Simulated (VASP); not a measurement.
# Band structure of PbF₂, by element

Fluorocronite (PbF₂) in the cubic space group Fm3̄m, with a = 5.923 Å. Calculated in VASP with the AM05 functional (8 × 8 × 8 k-points). The size of the dots shows how much of each state lies on each element, as shares of the weight projected on atoms.

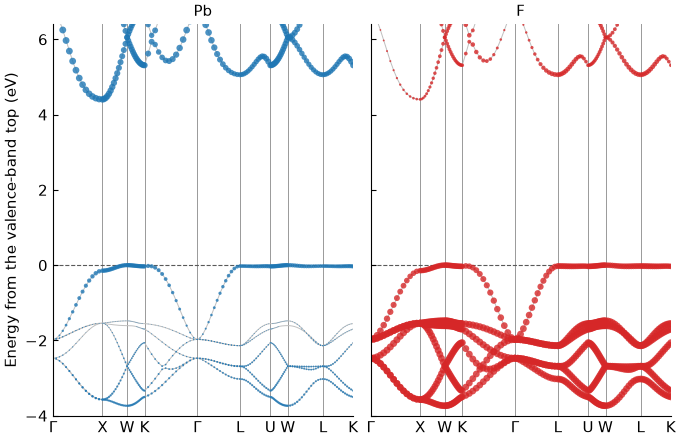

At the valence-band top, at W, 63 % of the weight lies on F and 37 % on Pb. At the conduction-band bottom, at X, 85 % of the weight lies on Pb and 15 % on F. Along this path the valence-band top lies at W and the conduction-band bottom at X. The gap between them is 4.40 eV and indirect; the smallest vertical gap is 4.55 eV, at X. AM05 as a rule gives too small a gap, so the measured one is probably larger. Spin–orbit coupling is left out; with Pb in the crystal it would split and shift some of these bands, gaps included.

Measured cost: 30 s on 2 MPI ranks of Intel Xeon 6975P-C (Granite Rapids), shared host (VASP, SCF and bands, AM05, PbF2, 3 atoms, k-mesh 8×8×8, cutoff 520 eV).
